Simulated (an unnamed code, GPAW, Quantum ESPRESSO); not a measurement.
# Monolayer H-WS2: surface electronic structure, part 3 of 8

How far below the vacuum do the levels of monolayer H-WS2 lie, and where along the normal do they sit?

What experiments report for this system:
- Spin–orbit splitting, valence band splitting at K: 0.42 eV (k-resolved PEEM (microARPES), EDC fits; transferred single layer on hBN flake, annealed in UHV). “Imaging microscopic electronic contrasts at the interface of single-layer WS2 with oxide and boron nitride substrates”, 2019, arxiv:1903.10400.
- Band energy, valence band maximum at K above the local valence band maximum at Gamma: 0.2 eV (k-resolved PEEM (microARPES), EDC fits; transferred single layer; same offset found on SiO2, TiO2 and hBN; one value quoted for all three substrates (hBN, SiO2, TiO2); bands strongly broadened on the oxides). “Imaging microscopic electronic contrasts at the interface of single-layer WS2 with oxide and boron nitride substrates”, 2019, arxiv:1903.10400.
- Work function, from secondary electron onset: 4.31 eV (UPS, 21.2 eV; CVD monolayer film transferred onto Au-coated Si; supported, unintentionally doped monolayer with traces of WO3; depends on Fermi level and surface condition). “Controllable Doping Characteristics for WSxSey Monolayers Based on the Tunable S/Se Ratio”, 2023, pmc:10385163.

unnamed code, Quantum ESPRESSO 7.5 and GPAW 26.7.0; DFT, PBEsol, plane-wave PAW, default files, scalar-relativistic (the session's first sound run).

So far, gap on the k-mesh (eV): step 2 (bands by layer, PBEsol) 1.99; step 3 (PBEsol spin-orbit, band structure, with spin orbit) 1.64.

## 4. Quantum ESPRESSO: self-consistent run

This step: DFT, PBEsol, plane waves, ultrasoft GBRV pseudopotentials, scalar-relativistic (Quantum ESPRESSO 7.5).

The main run's cell is run in Quantum ESPRESSO, with other potentials, to see which digits hang on the program.

scf.in reads:

```
&control
  calculation = 'scf'
  prefix = 'pes'
  outdir = './tmp'
  pseudo_dir = './pp'
  tprnfor = .true.
/
&system
  ibrav = 0
  nat = 3
  ntyp = 2
  ecutwfc = 40.0
  ecutrho = 200.0
  occupations = 'smearing'
  nbnd = 21
  smearing = 'fd'
  degauss = 0.00147
/
&electrons
  conv_thr = 3e-09
  mixing_beta = 0.3
  electron_maxstep = 120
  mixing_mode = 'local-TF'
/
ATOMIC_SPECIES
S 32.0600 s_pbesol_v1.4.uspp.F.UPF
W 183.8400 w_pbesol_v1.2.uspp.F.UPF
CELL_PARAMETERS angstrom
 3.124153413 0.000000000 0.000000000
 -1.562076706 2.705596221 -0.000000000
 0.000000000 -0.000000000 18.130357000
ATOMIC_POSITIONS crystal
S -0.000000000 -0.000000000 0.586399197
W 0.666666667 0.333333333 0.499632805
S -0.000000000 -0.000000000 0.412931164
K_POINTS automatic
12 12 1 0 0 0
```

Launch:

```sh
> OMP_NUM_THREADS=1 mpirun -n 8 pw.x -nk 8 -in scf.in > scf.out
```

What it wrote:

```text
Program PWSCF v.7.5 starts

     This program is part of the open-source Quantum ESPRESSO suite
     for quantum simulation of materials; please cite
         "P. Giannozzi et al., J. Phys.:Condens. Matter 21 395502 (2009);
         "P. Giannozzi et al., J. Phys.:Condens. Matter 29 465901 (2017);
         "P. Giannozzi et al., J. Chem. Phys. 152 154105 (2020);
          URL
     in publications or presentations arising from this work. More details at

     Parallel version (MPI & OpenMP), running on       8 processor cores
     Number of MPI processes:                 8
     Threads/MPI process:                     1

     MPI processes distributed on     1 nodes
     59088 MiB available memory on the printing compute node when the environment starts

     Current dimensions of program PWSCF are:
     Max number of different atomic species (ntypx) = 10
     Max number of k-points (npk) =  40000
     Max angular momentum in pseudopotentials (lmaxx) =  4
     Message from routine setup:
     using ibrav=0 with symmetry is DISCOURAGED, use correct ibrav instead

     K-points division:     npool     =       8
     Subspace diagonalization in iterative solution of the eigenvalue problem:
     a serial algorithm will be used

     G-vector sticks info
     --------------------
     sticks:   dense  smooth     PW     G-vecs:    dense   smooth      PW
     Sum         475     379    121                49373    35279    6113

     Using Slab Decomposition

     bravais-lattice index     =            0
     lattice parameter (alat)  =       5.9038  a.u.
     unit-cell volume          =    1034.1851 (a.u.)^3
     number of atoms/cell      =            3
     number of atomic types    =            2
     number of electrons       =        26.00
     number of Kohn-Sham states=           21
     kinetic-energy cutoff     =      40.0000  Ry
     charge density cutoff     =     200.0000  Ry
     scf convergence threshold =      3.0E-09
     mixing beta               =       0.3000
     number of iterations used =            8  local-TF  mixing
     Exchange-correlation= SLA  PW   PSX  PSC
                           (   1   4  10   8   0   0   0)

     celldm(1)=   5.903794  celldm(2)=   0.000000  celldm(3)=   0.000000
     celldm(4)=   0.000000  celldm(5)=   0.000000  celldm(6)=   0.000000

     crystal axes: (cart. coord. in units of alat)
               a(1) = (   1.000000   0.000000   0.000000 )
               a(2) = (  -0.500000   0.866025  -0.000000 )
               a(3) = (   0.000000  -0.000000   5.803286 )

     reciprocal axes: (cart. coord. in units 2 pi/alat)
               b(1) = (  1.000000  0.577350  0.000000 )
               b(2) = ( -0.000000  1.154701  0.000000 )
               b(3) = ( -0.000000  0.000000  0.172316 )

     PseudoPot. # 1 for S  read from file:
     ./pp/s_pbesol_v1.4.uspp.F.UPF
     Pseudo is Ultrasoft + core correction, Zval =  6.0
     Generated by new atomic code, or converted to UPF format
     Using radial grid of  907 points,  6 beta functions with:
                l(1) =   0
                l(2) =   0
                l(3) =   1
                l(4) =   1
                l(5) =   2
                l(6) =   2
     Q(r) pseudized with  8 coefficients,  rinner =    1.300   1.300   1.300
                                                       1.300   1.300

     PseudoPot. # 2 for W  read from file:
     ./pp/w_pbesol_v1.2.uspp.F.UPF
     Pseudo is Ultrasoft + core correction, Zval = 14.0
     Generated by new atomic code, or converted to UPF format
     Using radial grid of  923 points,  8 beta functions with:
                l(1) =   0
                l(2) =   0
                l(3) =   0
                l(4) =   1
                l(5) =   1
                l(6) =   2
                l(7) =   2
                l(8) =   3
     Q(r) pseudized with  6 coefficients,  rinner =    1.350   1.350   1.350
                                                       1.350   1.350   1.350
                                                       1.350

     atomic species   valence    mass     pseudopotential
     S                 6.00    32.06000     S ( 1.00)
     W                14.00   183.84000     W ( 1.00)

      6 Sym. Ops. (no inversion) found

   Cartesian axes

     site n.     atom                  positions (alat units)
         1        S      tau(   1) = (   0.0000000  -0.0000000   3.4030425  )
         2        W      tau(   2) = (   0.5000000   0.2886751   2.8995123  )
         3        S      tau(   3) = (   0.0000000  -0.0000000   2.3963578  )

     number of k points=    19  Fermi-Dirac smearing, width (Ry)=  0.0015
                       cart. coord. in units 2pi/alat
        k(    1) = (   0.0000000   0.0000000   0.0000000), wk =   0.0138889
        k(    2) = (   0.0000000   0.0962250   0.0000000), wk =   0.0833333
        k(    3) = (   0.0000000   0.1924501   0.0000000), wk =   0.0833333
        k(    4) = (   0.0000000   0.2886751   0.0000000), wk =   0.0833333
        k(    5) = (   0.0000000   0.3849002   0.0000000), wk =   0.0833333
        k(    6) = (   0.0000000   0.4811252   0.0000000), wk =   0.0833333
        k(    7) = (   0.0000000  -0.5773503   0.0000000), wk =   0.0416667
        k(    8) = (   0.0833333   0.1443376   0.0000000), wk =   0.0833333
        k(    9) = (   0.0833333   0.2405626   0.0000000), wk =   0.1666667
        k(   10) = (   0.0833333   0.3367877   0.0000000), wk =   0.1666667
        k(   11) = (   0.0833333   0.4330127   0.0000000), wk =   0.1666667
        k(   12) = (   0.0833333   0.5292377   0.0000000), wk =   0.1666667
        k(   13) = (   0.1666667   0.2886751   0.0000000), wk =   0.0833333
        k(   14) = (   0.1666667   0.3849002   0.0000000), wk =   0.1666667
        k(   15) = (   0.1666667   0.4811252   0.0000000), wk =   0.1666667
        k(   16) = (   0.1666667   0.5773503   0.0000000), wk =   0.0833333
        k(   17) = (   0.2500000   0.4330127   0.0000000), wk =   0.0833333
        k(   18) = (   0.2500000   0.5292377   0.0000000), wk =   0.1666667
        k(   19) = (   0.3333333   0.5773503   0.0000000), wk =   0.0277778

     Dense  grid:    49373 G-vectors     FFT dimensions: (  27,  27, 160)

     Smooth grid:    35279 G-vectors     FFT dimensions: (  24,  24, 144)

     Initial potential from superposition of free atoms

     starting charge      25.8996, renormalised to      26.0000

     negative rho (up, down):  6.440E-02 0.000E+00
     Starting wfcs are   21 randomized atomic wfcs

[...]
Davidson diagonalization with overlap
     ethr =  1.43E-06,  avg # of iterations =  5.2

     negative rho (up, down):  6.764E-02 0.000E+00

     total energy              =    -207.25876984 Ry
     estimated scf accuracy    <       0.00025505 Ry

     iteration #  9     ecut=    40.00 Ry     beta= 0.30
     Davidson diagonalization with overlap
     ethr =  9.81E-07,  avg # of iterations =  1.6

     negative rho (up, down):  6.814E-02 0.000E+00

     total energy              =    -207.25887714 Ry
     estimated scf accuracy    <       0.00005078 Ry

     iteration # 10     ecut=    40.00 Ry     beta= 0.30
     Davidson diagonalization with overlap
     ethr =  1.95E-07,  avg # of iterations =  5.1

     negative rho (up, down):  6.788E-02 0.000E+00

     total energy              =    -207.25888109 Ry
     estimated scf accuracy    <       0.00000291 Ry

     iteration # 11     ecut=    40.00 Ry     beta= 0.30
     Davidson diagonalization with overlap
     ethr =  1.12E-08,  avg # of iterations =  4.0

     negative rho (up, down):  6.747E-02 0.000E+00

     total energy              =    -207.25888394 Ry
     estimated scf accuracy    <       0.00000187 Ry

     iteration # 12     ecut=    40.00 Ry     beta= 0.30
     Davidson diagonalization with overlap
     ethr =  7.21E-09,  avg # of iterations =  2.7

     negative rho (up, down):  6.753E-02 0.000E+00

     total energy              =    -207.25888421 Ry
     estimated scf accuracy    <       0.00000015 Ry

     iteration # 13     ecut=    40.00 Ry     beta= 0.30
     Davidson diagonalization with overlap
     ethr =  5.65E-10,  avg # of iterations =  3.8

     negative rho (up, down):  6.755E-02 0.000E+00

     total energy              =    -207.25888427 Ry
     estimated scf accuracy    <          6.4E-09 Ry

     iteration # 14     ecut=    40.00 Ry     beta= 0.30
     Davidson diagonalization with overlap
     ethr =  2.47E-11,  avg # of iterations =  4.1

     negative rho (up, down):  6.755E-02 0.000E+00

     End of self-consistent calculation

          k = 0.0000 0.0000 0.0000 (  4359 PWs)   bands (ev):

   -73.8060 -38.0997 -37.8757 -37.8757 -14.8819 -13.1807  -6.4931  -2.7258
    -2.7258  -2.1697  -1.4223  -1.4223  -0.1155   3.1400   3.1400   3.2991
     3.2991   5.0507   5.4417   5.6329   6.3554

          k = 0.0000 0.0962 0.0000 (  4375 PWs)   bands (ev):

   -73.8045 -38.0946 -37.9041 -37.8823 -14.7575 -13.1342  -6.3457  -3.0412
    -2.6030  -2.5334  -1.6175  -1.2776  -0.1562   2.9678   3.0264   3.1857
     3.3672   5.2440   5.5851   6.0514   6.6264

          k = 0.0000 0.1925 0.0000 (  4380 PWs)   bands (ev):

   -73.8005 -38.0807 -37.9803 -37.9000 -14.4028 -13.0019  -5.9502  -3.7657
    -3.1900  -2.2645  -2.0688  -1.3137  -0.3824   2.4740   2.9447   3.0278
     3.8807   5.6848   6.0019   6.6535   7.6231

          k = 0.0000 0.2887 0.0000 (  4400 PWs)   bands (ev):

   -73.7950 -38.0834 -38.0615 -37.9240 -13.8734 -12.8066  -5.5624  -4.4432
    -3.9104  -2.5657  -1.8063  -1.6089  -0.8689   2.3851   2.7723   3.3809
     4.3975   6.3317   6.6424   7.1586   8.0549

          k = 0.0000 0.3849 0.0000 (  4414 PWs)   bands (ev):

   -73.7895 -38.1846 -38.0423 -37.9479 -13.2689 -12.5903  -5.8578  -4.5908
    -4.4776  -2.9788  -1.9078  -1.3804  -1.2157   2.7031   2.8198   3.8405
     4.7550   6.8084   7.2922   7.3773   8.1151

          k = 0.0000 0.4811 0.0000 (  4416 PWs)   bands (ev):

   -73.7855 -38.2573 -38.0280 -37.9654 -12.7511 -12.4149  -6.3922  -5.0895
    -4.4265  -3.2452  -2.0861  -1.1156  -1.0735   3.0568   3.2129   4.1133
     4.9366   5.9638   7.5372   7.7797   8.8792

          k = 0.0000-0.5774 0.0000 (  4428 PWs)   bands (ev):

   -73.7840 -38.2840 -38.0228 -37.9718 -12.5376 -12.3462  -6.6204  -5.2739
    -4.4603  -3.3367  -2.1417  -1.0331  -0.8851   3.2042   3.5756   4.1743
     4.9890   5.3121   7.6513   8.0058   9.2939

          k = 0.0833 0.1443 0.0000 (  4378 PWs)   bands (ev):

   -73.8018 -38.0851 -37.9547 -37.8960 -14.5178 -13.0447  -6.0702  -3.5497
    -2.9632  -2.3846  -2.0788  -1.1512  -0.2871   2.5857   2.9240   2.9857
     3.7806   5.5494   5.8671   6.5268   7.3377

          k = 0.0833 0.2406 0.0000 (  4385 PWs)   bands (ev):

[...]
4.3427   6.1017   6.4075   7.0719   8.2567

          k = 0.0833 0.3368 0.0000 (  4416 PWs)   bands (ev):

[...]
4.7612   6.8420   7.1189   7.5365   8.0541

          k = 0.0833 0.4330 0.0000 (  4426 PWs)   bands (ev):

[...]
4.8685   6.6800   7.6995   7.7250   8.5570

          k = 0.0833 0.5292 0.0000 (  4435 PWs)   bands (ev):

[...]
4.6765   5.6559   8.1486   8.2072   9.2691

          k = 0.1667 0.2887 0.0000 (  4420 PWs)   bands (ev):

[...]
4.8421   6.7733   7.0521   7.7129   8.2875

          k = 0.1667 0.3849 0.0000 (  4425 PWs)   bands (ev):

[...]
5.1093   7.4499   7.7011   7.8287   8.4612

          k = 0.1667 0.4811 0.0000 (  4444 PWs)   bands (ev):

[...]
5.1150   6.4530   8.3748   8.5810   9.2345

          k = 0.1667 0.5774 0.0000 (  4452 PWs)   bands (ev):

   -73.7827 -38.2509 -38.0363 -38.0186 -12.3770 -12.2561  -6.1987  -5.5566
    -4.3230  -3.4368  -2.7185  -2.1348  -0.3368   2.8533   3.8856   3.9202
     5.0555   5.8476   8.7646   9.4214   9.4476

          k = 0.2500 0.4330 0.0000 (  4440 PWs)   bands (ev):

   -73.7840 -38.2090 -38.0502 -38.0229 -12.5745 -12.3153  -5.7957  -5.3598
    -4.0830  -3.5806  -3.3147  -1.8674  -0.5122   2.6007   3.5187   3.6698
     5.4340   7.0342   8.1720   8.6206   8.9476

          k = 0.2500 0.5292 0.0000 (  4447 PWs)   bands (ev):

   -73.7820 -38.2138 -38.0914 -38.0157 -12.2841 -12.2005  -5.7677  -5.7464
    -4.2527  -3.5868  -3.3959  -2.1984  -0.1612   2.4755   3.4893   4.0483
     5.6771   6.4801   7.9081   9.2420   9.8810

          k = 0.3333 0.5774 0.0000 (  4452 PWs)   bands (ev):

   -73.7813 -38.1811 -38.1413 -38.0131 -12.1783 -12.1511  -5.9095  -5.4410
    -4.5618  -3.8229  -3.2688  -2.3656   0.0991   2.1332   3.3504   4.2986
     5.9790   6.7032   7.3050   9.4057  10.6750

     the Fermi energy is     1.5912 ev

!    total energy              =    -207.25888428 Ry
     estimated scf accuracy    <          2.0E-09 Ry
     smearing contrib. (-TS)   =      -0.00000000 Ry
     internal energy E=F+TS    =    -207.25888428 Ry

     The total energy is F=E-TS. E is the sum of the following terms:
     one-electron contribution =    -988.96798062 Ry
     hartree contribution      =     494.86355257 Ry
     xc contribution           =     -57.86954337 Ry
     ewald contribution        =     344.71508714 Ry

     convergence has been achieved in  14 iterations

     negative rho (up, down):  6.755E-02 0.000E+00

     Forces acting on atoms (cartesian axes, Ry/au):

     atom    1 type  1   force =     0.00000000    0.00000000    0.00272887
     atom    2 type  2   force =     0.00000000    0.00000000    0.00079468
     atom    3 type  1   force =     0.00000000   -0.00000000   -0.00352355

     Total force =     0.004527     Total SCF correction =     0.000085

     XML data file, charge density, pseudopotentials, collected wavefunctions

     Called by init_run:

     Called by electrons:

     Called by c_bands:

     Called by *egterg:

     Called by h_psi:

     General routines

     Parallel routines

=------------------------------------------------------------------------------=
   JOB DONE.
=------------------------------------------------------------------------------=
```

Numbers from this step:

- free energy: -2819.9008 eV
- Fermi energy: 1.591 eV
- gap on the k-mesh: 1.989 eV

## 5. Quantum ESPRESSO: planar potential

pp.x writes the bare plus Hartree potential and average.x takes its planar mean, whose flat part in the vacuum is the vacuum level.

pp.in reads:

```
&inputpp
  prefix = 'pes'
  outdir = './tmp'
  filplot = 'v.dat'
  plot_num = 11
/
```

average.in reads:

```
1
v.dat
1.0
400
3
3.779
```

Launch:

```sh
> OMP_NUM_THREADS=1 pp.x -in pp.in > pp.out
> OMP_NUM_THREADS=1 average.x < average.in > average.out
```

What it wrote:

```text
[banner, memory and clock lines left out]
Program POST-PROC v.7.5 starts

          URL

     ./tmp/pes.save/

     IMPORTANT: XC functional enforced from input :
     Exchange-correlation= PBESOL
                           (   1   4  10   8   0   0   0)
     Any further DFT definition will be discarded
     Please, verify this is what you really want

     G-vector sticks info

     negative rho (up, down):  6.755E-02 0.000E+00

     Calling punch_plot, plot_num =  11
     Writing data to file  v.dat
     Message from routine chdens:
     namelist plot not found or invalid, exiting
```

Hardware: 1 MPI rank.

This step gave:

* ionisation potential, upper face: 5.707 eV
* upper vacuum level less the lowest empty level (Kohn–Sham affinity): 3.718 eV
* ionisation potential, lower face: 5.707 eV

From the valence-band maximum. Table of planar mean, electrostatic potential by z:

```
z (Å)  planar mean, electrostatic potential (eV)
    0                                       5.71
    1                                       5.71
    2                                       5.71
    3                                       5.71
    4                                       5.71
    5                                       5.69
    6                                       5.23
    7                                      -5.03
    8                                      -7.86
    9                                      -12.6
   10                                      -6.59
   11                                      -8.27
   12                                       5.01
   13                                       5.68
   14                                       5.70
   15                                       5.71
   16                                       5.71
   17                                       5.71
   18                                       5.71
```

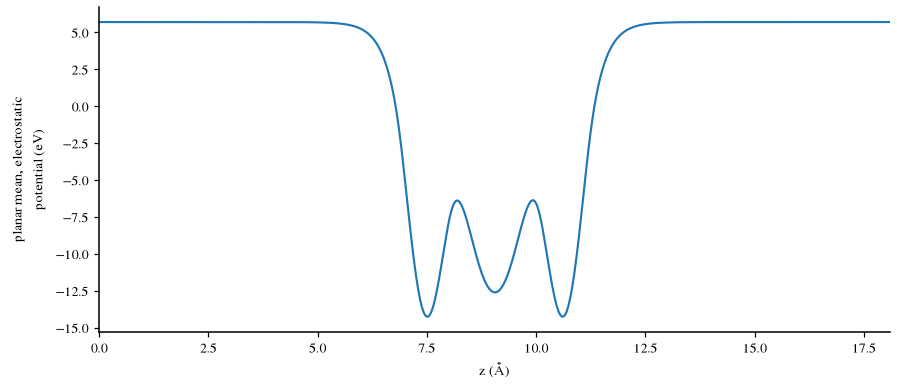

Planar mean, electrostatic potential, plotted against z.

[end of part 3 of 8]

[Logs are printed without paths, hosts, clocks, repeated set-up lines and the standing remarks that a program may print on its own settings, such as how far it seeks lower states.]

[Hosts, paths, dates, database ids (printed as entryN), source tags and the programs' standing remarks are cut or masked in the printed files.]

[Maps of the electrostatic potential energy from the unnamed code leave out the sawtooth potential of an applied field or a dipole correction, so their vacuum need not be flat; work functions include it.]
